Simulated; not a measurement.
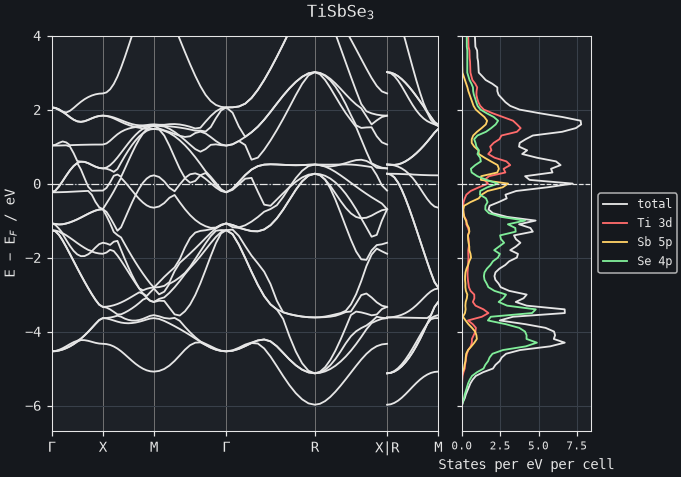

Band structure and density of states. Energies are counted from the Fermi level. The partial curves are projected on Löwdin-orthogonalised atomic shells.

System: TiSbSe₃, space group Pm-3m (No. 221), 5 atoms in the cell.

DFT PBE, scalar-relativistic, plane waves, PAW, no spin polarisation, 8×8×8 k mesh, 420 eV cutoff.

Metal, semiconductor or insulator?

A metal: 6 bands cross the Fermi level along this path.

Which states dominate at the Fermi level?

By projected weight, the states within 0.3 eV of the Fermi level are Sb 5p (40 %), Se 4p (35 %) and Ti 3d (25 %).

The structure is an invented one, so it need not be a known or stable phase.

Time and hardware: the PBE single point behind this took 2.7 min of wall time on one thread of Intel Xeon at 2.5 GHz (Skylake/Cascade Lake). Shared host; development build.
